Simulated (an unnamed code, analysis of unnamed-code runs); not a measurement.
## Charge state −1 of B_Si in SiO2 (P3_121)

One charge state (−1) of a substitutional impurity in SiO2 (P3_121), run in a cell of 72 host atoms with 1 Si taken out and 1 B put in.

Method: plane-wave PAW DFT, PBE; relaxation and single points of a defect supercell at fixed charge in a uniform background, in the unnamed code.

### 1. Set-up

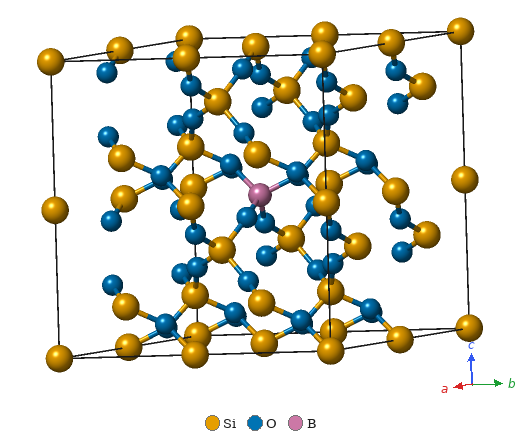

The starting structure, seen slightly off an axis (silicon orange, oxygen blue, boron pink). Bonds to atoms that aren't drawn are left out. Some periodic images of atoms are drawn too.

The cell holds 72 atoms: 23 Si, 48 O and 1 B. Cell: a = 10.042 Å, b = 10.042 Å, c = 11.019 Å, α = 90.0°, β = 90.0°, γ = 120.0°. It derives from SiO2 (space group P3_121). Nearest the centre at fractional (0.262, 0.262, 0.500): B10 at 0.00 Å, O14 at 1.63 Å, O9 at 1.63 Å, O4 at 1.63 Å, O16 at 1.63 Å, Si12 at 3.12 Å, Si30 at 3.12 Å, Si2 at 3.12 Å. The cell carries charge −1.

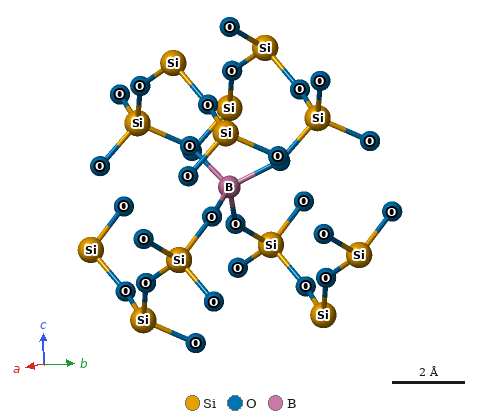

The atoms within 5 Å of the centre.

Known beforehand: the electronic dielectric constant, (2.49, 2.49, 2.52), and the static one, (4.64, 4.64, 4.86), computed on the host (DFPT, PBEsol, on the r2SCAN cell), and a cell off the functional's own equilibrium shifts the ionic part.

The cell's shortest repeat is 10.0 Å.

### 2. Relaxing the atoms, PBE

Each atom starts 0.05 Å or so off its site in a random direction: a symmetric start keeps its symmetry, and would miss off-centre moves and Jahn–Teller distortions. Forces are taken at the zone centre alone. The cell holds 1 electron more than the neutral one, with a uniform background that keeps it neutral on the whole.

File qm1.relax_smeared/input.yaml:

```yaml
crystal:
  lattice:
    - [10.04161212, 0.0, 0.0]
    - [-5.02080606, 8.69629119, 0.0]
    - [0.0, 0.0, 11.01850023]
  atoms:
    - { symbol: Si, position: [0.26176461, 0.26176461, 0.0] }
    - { symbol: Si, position: [0.0, 0.23823539, 0.33333333] }
    - { symbol: Si, position: [0.23823539, 0.0, 0.16666667] }
    - { symbol: O, position: [0.1279374, 0.20722399, 0.39723509] }
    - { symbol: O, position: [0.29277601, 0.42071341, 0.06390176] }
    - { symbol: O, position: [0.07928659, 0.3720626, 0.23056842] }
    - { symbol: O, position: [0.20722399, 0.1279374, 0.10276491] }
    - { symbol: O, position: [0.3720626, 0.07928659, 0.26943158] }
    - { symbol: O, position: [0.42071341, 0.29277601, 0.43609824] }
    - { symbol: B, position: [0.26176461, 0.26176461, 0.5] }
    - { symbol: Si, position: [0.0, 0.23823539, 0.83333333] }
    - { symbol: Si, position: [0.23823539, 0.0, 0.66666667] }
    - { symbol: O, position: [0.1279374, 0.20722399, 0.89723509] }
    - { symbol: O, position: [0.29277601, 0.42071341, 0.56390176] }
    - { symbol: O, position: [0.07928659, 0.3720626, 0.73056842] }
    - { symbol: O, position: [0.20722399, 0.1279374, 0.60276491] }
    - { symbol: O, position: [0.3720626, 0.07928659, 0.76943158] }
    - { symbol: O, position: [0.42071341, 0.29277601, 0.93609824] }
    - { symbol: Si, position: [0.26176461, 0.76176461, 0.0] }
    - { symbol: Si, position: [0.0, 0.73823539, 0.33333333] }
    - { symbol: Si, position: [0.23823539, 0.5, 0.16666667] }
    - { symbol: O, position: [0.1279374, 0.70722399, 0.39723509] }
    - { symbol: O, position: [0.29277601, 0.92071341, 0.06390176] }
    - { symbol: O, position: [0.07928659, 0.8720626, 0.23056842] }
    - { symbol: O, position: [0.20722399, 0.6279374, 0.10276491] }
    - { symbol: O, position: [0.3720626, 0.57928659, 0.26943158] }
    - { symbol: O, position: [0.42071341, 0.79277601, 0.43609824] }
    - { symbol: Si, position: [0.26176461, 0.76176461, 0.5] }
    - { symbol: Si, position: [0.0, 0.73823539, 0.83333333] }
    - { symbol: Si, position: [0.23823539, 0.5, 0.66666667] }
    - { symbol: O, position: [0.1279374, 0.70722399, 0.89723509] }
    - { symbol: O, position: [0.29277601, 0.92071341, 0.56390176] }
    - { symbol: O, position: [0.07928659, 0.8720626, 0.73056842] }
    - { symbol: O, position: [0.20722399, 0.6279374, 0.60276491] }
    - { symbol: O, position: [0.3720626, 0.57928659, 0.76943158] }
    - { symbol: O, position: [0.42071341, 0.79277601, 0.93609824] }
    - { symbol: Si, position: [0.76176461, 0.26176461, 0.0] }
    - { symbol: Si, position: [0.5, 0.23823539, 0.33333333] }
    - { symbol: Si, position: [0.73823539, 0.0, 0.16666667] }
    - { symbol: O, position: [0.6279374, 0.20722399, 0.39723509] }
    - { symbol: O, position: [0.79277601, 0.42071341, 0.06390176] }
    - { symbol: O, position: [0.57928659, 0.3720626, 0.23056842] }
    - { symbol: O, position: [0.70722399, 0.1279374, 0.10276491] }
    - { symbol: O, position: [0.8720626, 0.07928659, 0.26943158] }
    - { symbol: O, position: [0.92071341, 0.29277601, 0.43609824] }
    - { symbol: Si, position: [0.76176461, 0.26176461, 0.5] }
    - { symbol: Si, position: [0.5, 0.23823539, 0.83333333] }
    - { symbol: Si, position: [0.73823539, 0.0, 0.66666667] }
    - { symbol: O, position: [0.6279374, 0.20722399, 0.89723509] }
    - { symbol: O, position: [0.79277601, 0.42071341, 0.56390176] }
    - { symbol: O, position: [0.57928659, 0.3720626, 0.73056842] }
    - { symbol: O, position: [0.70722399, 0.1279374, 0.60276491] }
    - { symbol: O, position: [0.8720626, 0.07928659, 0.76943158] }
    - { symbol: O, position: [0.92071341, 0.29277601, 0.93609824] }
    - { symbol: Si, position: [0.76176461, 0.76176461, 0.0] }
    - { symbol: Si, position: [0.5, 0.73823539, 0.33333333] }
    - { symbol: Si, position: [0.73823539, 0.5, 0.16666667] }
    - { symbol: O, position: [0.6279374, 0.70722399, 0.39723509] }
    - { symbol: O, position: [0.79277601, 0.92071341, 0.06390176] }
    - { symbol: O, position: [0.57928659, 0.8720626, 0.23056842] }
    - { symbol: O, position: [0.70722399, 0.6279374, 0.10276491] }
    - { symbol: O, position: [0.8720626, 0.57928659, 0.26943158] }
    - { symbol: O, position: [0.92071341, 0.79277601, 0.43609824] }
    - { symbol: Si, position: [0.76176461, 0.76176461, 0.5] }
    - { symbol: Si, position: [0.5, 0.73823539, 0.83333333] }
    - { symbol: Si, position: [0.73823539, 0.5, 0.66666667] }
    - { symbol: O, position: [0.6279374, 0.70722399, 0.89723509] }
    - { symbol: O, position: [0.79277601, 0.92071341, 0.56390176] }
    - { symbol: O, position: [0.57928659, 0.8720626, 0.73056842] }
    - { symbol: O, position: [0.70722399, 0.6279374, 0.60276491] }
    - { symbol: O, position: [0.8720626, 0.57928659, 0.76943158] }
    - { symbol: O, position: [0.92071341, 0.79277601, 0.93609824] }
  host:
    repeats: [2, 2, 2]
    atoms:
      - { symbol: Si, position: [0.52352922, 0.52352922, 0.0] }
      - { symbol: Si, position: [0.0, 0.47647078, 0.66666667] }
      # ... 7 more atoms of the perfect host
total_charge: -1
basis:
  ecutwfc: 420
  xc_grid: 2
hamiltonian:
  xc: pbe
  pseudopotentials: { kind: paw, paw: { folder: soft_1 } }
kpoints:
  mp_grid: { grid: [1, 1, 1] }
scf:
  occupations: { method: fermi_dirac, width: 0.01 }
  max_iter: 80
output:
  forces: true
  charged_corrections:
    epsilon: [2.49, 2.49, 2.52]
    static_epsilon: [4.64, 4.64, 4.86]
    defect_position: [0.261765, 0.261765, 0.5]
relax:
  f_tol: 0.01
  max_steps: 80
  random_displacement: { amplitude: 0.05, seed: 954 }
checkpoint:
  write: "../qm1.relax_smeared.run"
  compress: false
  write_wavefunctions: true
  write_every: 100000
```

On the command line:

```
> dft run input.yaml --threads 4 --pin off --max-ram 7536MiB --backend cpu --events-out ev --progress --plain --runs-dir out
```

Numbers of over 12 decimals in the logs are rounded to 6 here.

The program printed:

```text
[... repeated set-up lines and file paths are left out, and long positions are rounded to six places ...]
Engine: dft, aarch64-unknown-linux-gnu
Pseudopotentials: kind: paw
Pseudopotential: Si, paw, valence charge 4, recommended cutoff 420 eV (normal), soft_1/Si.paw
Pseudopotential: O, paw, valence charge 6, recommended cutoff 420 eV (normal), soft_1/O.paw
Pseudopotential: B, paw, valence charge 3, recommended cutoff 420 eV (normal), soft_1/B.paw
Functional definition: PBE
  parameter kappa = 0.804
  parameter beta = 0.066725
  exchange = pbe_x(kappa = kappa, mu = beta*pi^2/3)
  correlation = pbe_c(beta = beta)
Crystal: 72 atoms, lattice volume = 962.188 Å³
Basis set: ecut = 420 eV, 18793 PW (Γ), exchange–correlation on 144×144×150 points (8 copies of the dense FFT grid, shifted against one another)
Bands: 264, of which v1, the nominal top of the filled ones, is band 192 counted from 1 (191 counted from 0)
Symmetry: 1 space group operations
k-points: 1
Non-local potential: Si, projectors of the file, l = 0: 2, l = 1: 2, l = 2: 1
Non-local potential: O, projectors of the file, l = 0: 2, l = 1: 2, l = 2: 1
Non-local potential: B, projectors of the file, l = 0: 2, l = 1: 2, l = 2: 1
PAW form: soft (Blöchl's): semilocal exchange-correlation on the pseudo side does not see the compensation charge
PAW one-centre angular grid: Si, 110 points (default); XC on 64 Gauss nodes
PAW one-centre angular grid: O, 110 points (default); XC on 64 Gauss nodes
PAW one-centre angular grid: B, 110 points (default); XC on 64 Gauss nodes
Initial density: superposition of atomic densities (chi_scale 0.1, normalization cell, long waves kept (reshape's long-wave potential 0.11 eV rms))
Initial wavefunctions: pseudopotential atomic-orbital guess
Functional: x = pbe(κ = 0.804, μ = 0.219515), c = pbe(β = 0.066725)
SCF iter   1: F=—  HF=-42122.889868 eV  |F-HF|=—  |Δ(HF+E_count)|=         —  Δρ=1.22e-1  dr2=1.32e2  ethr=3.10e-3  ⟨swp⟩=6.0  Hψ=1167  notcnv=0  defer=29
preconditioner: auto → Resta (q_TF=auto, 2.341 Å⁻¹)  ε∞=2.8  [insulator: Δε(μ)=5.795 eV  Ē_g=17.621 eV  σ=0.010 eV  W_gap=1.00  n_scr=212 (ndim 8)  ℏωp=23.5 eV  f_vac=0.015  D(μ)=0.00/eV (n_scr^D=0)  ε∞_Penn≈2.8]
SCF iter   2: F=—  HF=-42087.538537 eV  |F-HF|=—  |Δ(HF+E_count)|=    3.54e1  Δρ=4.25e-2  dr2=7.24e0  ethr=3.10e-3  ⟨swp⟩=4.0  Hψ=652  notcnv=0  defer=66
SCF iter   3: F=—  HF=-42087.043053 eV  |F-HF|=—  |Δ(HF+E_count)|=   4.95e-1  Δρ=2.09e-2  dr2=2.37e0  ethr=1.89e-3  ⟨swp⟩=2.0  Hψ=204  notcnv=0  defer=66
SCF iter   4: F=—  HF=-42087.205692 eV  |F-HF|=—  |Δ(HF+E_count)|=   1.63e-1  Δρ=4.32e-3  dr2=1.32e-1  ethr=6.16e-4  ⟨swp⟩=3.0  Hψ=500  notcnv=0  defer=66
SCF iter   5: F=—  HF=-42087.194750 eV  |F-HF|=—  |Δ(HF+E_count)|=   1.09e-2  Δρ=1.24e-3  dr2=1.27e-2  ethr=3.43e-5  ⟨swp⟩=3.0  Hψ=353  notcnv=0  defer=66
SCF iter   6: F=—  HF=-42087.212164 eV  |F-HF|=—  |Δ(HF+E_count)|=   1.74e-2  Δρ=4.70e-4  dr2=1.83e-3  ethr=3.31e-6  ⟨swp⟩=3.0  Hψ=461  notcnv=0  defer=66
SCF iter   7: F=—  HF=-42087.212515 eV  |F-HF|=—  |Δ(HF+E_count)|=   3.50e-4  Δρ=2.06e-4  dr2=3.46e-4  ethr=4.78e-7  ⟨swp⟩=2.0  Hψ=352  notcnv=0  defer=66
SCF iter   8: F=—  HF=-42087.212631 eV  |F-HF|=—  |Δ(HF+E_count)|=   1.16e-4  Δρ=5.41e-5  dr2=2.68e-5  ethr=9.01e-8  ⟨swp⟩=2.0  Hψ=346  notcnv=0  defer=66
SCF iter   9: F=—  HF=-42087.212677 eV  |F-HF|=—  |Δ(HF+E_count)|=   4.62e-5  Δρ=3.35e-5  dr2=7.78e-6  ethr=6.97e-9  ⟨swp⟩=2.0  Hψ=390  notcnv=0  defer=66
SCF iter  10: F=-42087.212678 eV  HF=-42087.212677 eV  |F-HF|=6.58e-7  |Δ(HF+E_count)|=   2.11e-7  Δρ=8.57e-6  dr2=5.59e-7  ethr=6.51e-10  ⟨swp⟩=5.0  Hψ=917  notcnv=0
SCF 1 converged in 10 iterations: F = -42087.212678 eV  dr2 = 5.59e-7
  greatest PAW one-centre occupation: 0.864 electrons in one spin orbital (limit 2), on the O atom at site 62 (counted from 0), in its partial waves of l = 0
relax step   1: F+E_penalty+E_count = -42087.21267792 eV  Δ(F+E_penalty+E_count) = +0.000e0 eV  max|allowed force component| = 4.470e0 eV/Å  Δτ_max = 0.0000 Å  (10 SCF iters, dr2 threshold 2.50e-6 eV, accepted)
[... the SCF cycles and remarks between the steps are left out from here to the last step ...]
relax step   2: F+E_penalty+E_count = -42089.79531571 eV  Δ(F+E_penalty+E_count) = -2.583e0 eV  max|allowed force component| = 2.899e0 eV/Å  Δτ_max = 0.1080 Å  (6 SCF iters, dr2 threshold 1.00e-4 eV, accepted)
relax step   3: F+E_penalty+E_count = -42091.30443706 eV  Δ(F+E_penalty+E_count) = -1.509e0 eV  max|allowed force component| = 5.475e-1 eV/Å  Δτ_max = 0.2000 Å  (6 SCF iters, dr2 threshold 1.00e-4 eV, accepted)
relax step   4: F+E_penalty+E_count = -42091.45543290 eV  Δ(F+E_penalty+E_count) = -1.510e-1 eV  max|allowed force component| = 3.088e-1 eV/Å  Δτ_max = 0.1604 Å  (7 SCF iters, dr2 threshold 1.87e-5 eV, accepted)
relax step   5: F+E_penalty+E_count = -42091.46862183 eV  Δ(F+E_penalty+E_count) = -1.319e-2 eV  max|allowed force component| = 4.062e-2 eV/Å  Δτ_max = 0.0405 Å  (6 SCF iters, dr2 threshold 5.96e-6 eV, accepted)
relax step   6: F+E_penalty+E_count = -42091.46908403 eV  Δ(F+E_penalty+E_count) = -4.622e-4 eV  max|allowed force component| = 3.537e-2 eV/Å  Δτ_max = 0.0162 Å  (7 SCF iters, dr2 threshold 1.03e-7 eV, accepted)
SCF iter   1: F=—  HF=-42091.470290 eV  |F-HF|=—  |Δ(HF+E_count)|=         —  Δρ=2.86e-4  dr2=5.85e-4  ethr=1.34e-6  ⟨swp⟩=5.0  Hψ=629  notcnv=0  defer=66
SCF iter   2: F=—  HF=-42091.470134 eV  |F-HF|=—  |Δ(HF+E_count)|=   1.55e-4  Δρ=1.51e-4  dr2=1.66e-4  ethr=1.52e-7  ⟨swp⟩=2.0  Hψ=406  notcnv=0  defer=66
SCF iter   3: F=—  HF=-42091.470106 eV  |F-HF|=—  |Δ(HF+E_count)|=   2.80e-5  Δρ=6.52e-5  dr2=2.84e-5  ethr=4.32e-8  ⟨swp⟩=2.0  Hψ=368  notcnv=0  defer=66
SCF iter   4: F=—  HF=-42091.469412 eV  |F-HF|=—  |Δ(HF+E_count)|=   6.94e-4  Δρ=1.55e-5  dr2=1.41e-6  ethr=7.40e-9  ⟨swp⟩=2.0  Hψ=376  notcnv=0  defer=66
SCF iter   5: F=—  HF=-42091.469413 eV  |F-HF|=—  |Δ(HF+E_count)|=   2.73e-7  Δρ=4.50e-6  dr2=1.62e-7  ethr=3.67e-10  ⟨swp⟩=2.0  Hψ=383  notcnv=0  defer=66
SCF iter   6: F=-42091.469413 eV  HF=-42091.469413 eV  |F-HF|=8.45e-9  |Δ(HF+E_count)|=   1.16e-8  Δρ=1.83e-6  dr2=2.51e-8  ethr=2.60e-11  ⟨swp⟩=4.0  Hψ=796  notcnv=0
SCF 7 converged in 6 iterations: F = -42091.469413 eV  dr2 = 2.51e-8
relax step   7: F+E_penalty+E_count = -42091.46941265 eV  Δ(F+E_penalty+E_count) = -3.286e-4 eV  max|allowed force component| = 2.577e-3 eV/Å  Δτ_max = 0.0042 Å  (6 SCF iters, accepted)
NSCF: frozen V_eff on 1 k-points
the band table was solved once a step of the walk had ended and its energy, with any forces and stress, was formed, with the checks that follow a solve (1306 applications of the Hamiltonian). They found nothing against the state; [...]
SCF converged after 6 iterations
Free energy (F): -42091.469413 eV
Harris-Foulkes:  -42091.469413 eV  (|F-HF|=8.45e-9)
Internal energy: -42091.469413 eV  (E = F + TS)
E sigma→0 (E₀):  -42091.469413 eV
Fermi energy:    5.141786 eV
--- Per-component energies (eV) ---
  E_band       = -1860.987838
  E_kinetic    = 9316.167038
  E_local      = -24433.801704  (includes V_loc(G=0)·N_el)
  E_nonlocal   = 3021.613043
  E_hartree    = 8992.771714
  E_xc         = -4796.717186
  E_vxc        = -5561.040240  (∫ρ·V_xc dr)
  E_paw        = -19710.208392  (= ΣΔE_a)
  E_vpaw       = -2189.500418  (= ΣTr[D̂ρ^β])
  E_aug_tail   = 0.040043  (compensation charges beyond the density's cutoff)
  E_ewald      = -14481.333969
  E_smearing   = -0.000000  (= −TS)
  E_closure    = 0.000000  (closes the sum)
  E_deformation_potential = -11.072792  (in the stress; not in F)
  Σ components = -42091.469413   (vs F -42091.469413, Δ=0.00e0)
--- Forces (eV/Å), atoms counted from 1 ---
  atom   1  Si     0.00050471     0.00096396     0.00070547
  atom   2  Si     0.00221732     0.00025914     0.00161201
  [... 1 atom left out ...]
  atom   4  O     -0.00052365     0.00016660    -0.00036486
  [... 3 atoms left out ...]
  atom   8  O     -0.00035867    -0.00020222    -0.00049924
  atom   9  O      0.00027278     0.00034083    -0.00006445
  atom  10  B     -0.00037306    -0.00111755    -0.00045486
  [... 1 atom left out ...]
  atom  12  Si    -0.00088804     0.00257701    -0.00251339
  [... 1 atom left out ...]
  atom  14  O     -0.00040797     0.00070687     0.00064230
  [... 1 atom left out ...]
  atom  16  O      0.00090753    -0.00111523     0.00116979
  [... 13 atoms left out ...]
  atom  30  Si     0.00023045     0.00067993     0.00109922
  [... 7 atoms left out ...]
  atom  38  Si     0.00105554     0.00048661    -0.00177996
  [... 34 atoms left out ...]
  max |Σ_I F_I| component: 2.08e-5 eV/Å
--- Charged-cell corrections in eV (Makov–Payne, q = -1.000 e, ε = [4.640, 4.640, 4.860]) ---
  F (periodic)     = -42091.469413  (uncorrected; the corrections below are reported, never added to it)
  E_corr1          = +0.439665  (monopole, q²α_M/2ε̄L, of the cell on which ε is isotropic)
  F Makov-Payne    = -42091.029747  (F + E_corr1; no measured alignment; for a localised charge, not one spread in a band: unchecked)
  no potential alignment in this run, which stands beside a crystal: run the host's input off dft write-host-input, and read the two finished runs by dft place-levels (neither reads a slab, a wire or a sheet, whose cell leaves a vacuum)
--- Band table (eV) ---
  k-point 0: bands = ["-17.4056", "-17.0294", "-17.0025", "-16.9929", [... 256 left out ...] "13.4750", "13.4792", "13.5438", "13.5727"]
--- Relaxed structure (7 steps of the walk, 7 accepted, 0 SCFs on fresh bases) ---
  F+E_penalty+E_count = -42091.46941265 eV   max|allowed force component| = 2.577e-3 eV/Å
  atoms:
    - { symbol: Si, position: [0.256428, 0.256722, -0.000699] }
    - { symbol: Si, position: [0.011374, 0.238052, 0.341246] }
    [... 1 atom left out ...]
    - { symbol: O, position: [0.136104, 0.208660, 0.406013] }
    [... 3 atoms left out ...]
    - { symbol: O, position: [0.371820, 0.081829, 0.269565] }
    - { symbol: O, position: [0.404021, 0.288094, 0.441869] }
    - { symbol: B, position: [0.258535, 0.258881, 0.499308] }
    [... 1 atom left out ...]
    - { symbol: Si, position: [0.237760, 0.011722, 0.657349] }
    [... 1 atom left out ...]
    - { symbol: O, position: [0.287704, 0.404352, 0.556737] }
    [... 1 atom left out ...]
    - { symbol: O, position: [0.208360, 0.136464, 0.592608] }
    [... 13 atoms left out ...]
    - { symbol: Si, position: [0.241352, 0.487982, 0.657026] }
    [... 7 atoms left out ...]
    - { symbol: Si, position: [0.487627, 0.241690, 0.341599] }
    [... 34 atoms left out ...]
```

The job ended after 41 s (4 threads of Arm Neoverse V1, shared host; peak memory 1.1 GiB; 2.5 min of CPU time).

Relaxation path:

```csv
step,energy less that of the first step (eV),largest force component (eV/Å)
1,0.0000,4.4695
2,-2.5826,2.8990
3,-4.0918,0.5475
4,-4.2428,0.3088
5,-4.2559,0.0406
6,-4.2564,0.0354
7,-4.2567,0.0026
```

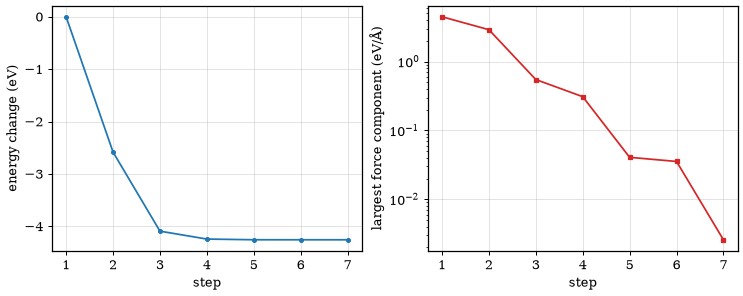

Energy and largest force along the relaxation.

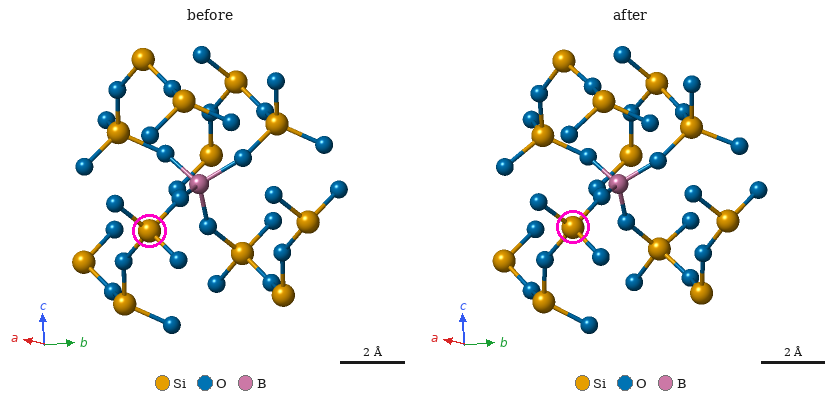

Before and after: the atoms that start within 5 Å of the centre. Si38, which moves most, is ringed if it is among them.

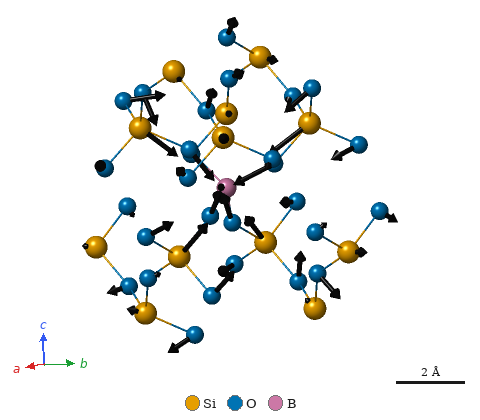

Displacements in the relaxation from the typed sites near the centre, exaggerated, the mean shift taken out; the longest in the cell stands for 0.17 Å.

The atoms that moved most (Å, from the sites as typed, ahead of the random displacement, the mean shift of all atoms taken out):

```csv
atom,dx,dy,dz,length
Si38,-0.138,0.030,0.099,0.173
Si30,0.095,-0.105,-0.099,0.172
O9,-0.141,-0.041,0.071,0.163
O14,0.034,-0.143,-0.071,0.163
Si12,-0.061,0.102,-0.095,0.152
Si2,0.118,-0.002,0.095,0.152
O33,-0.047,0.136,0.020,0.145
O44,0.141,0.027,-0.019,0.145
```

The largest force component ends at 0.0026 eV/Å, within the tolerance of 0.01 eV/Å. The energy fell by 4.26 eV, counted from the randomly displaced start.

Neighbours of B10 at the end:

```csv
atom,distance (Å)
O14,1.481
O9,1.481
O16,1.484
O4,1.484
Si2,2.953
Si12,2.953
Si38,2.956
Si30,2.956
```

(Part 1 of 2 ends here.)

[Logs are printed without paths, hosts, clocks, repeated set-up lines and the standing remarks that a program may print on its own settings, such as how far it seeks lower states.]

[Hosts, paths, dates, database ids (printed as entryN), source tags and the programs' standing remarks are cut or masked in the printed files.]

[A defect's name tells the site on which it was built; relaxed atoms can leave that site.]

[For some hosts the program warned that the k-mesh of the response run may be too coarse for force constants and the static dielectric constant; such warnings are not shown here.]
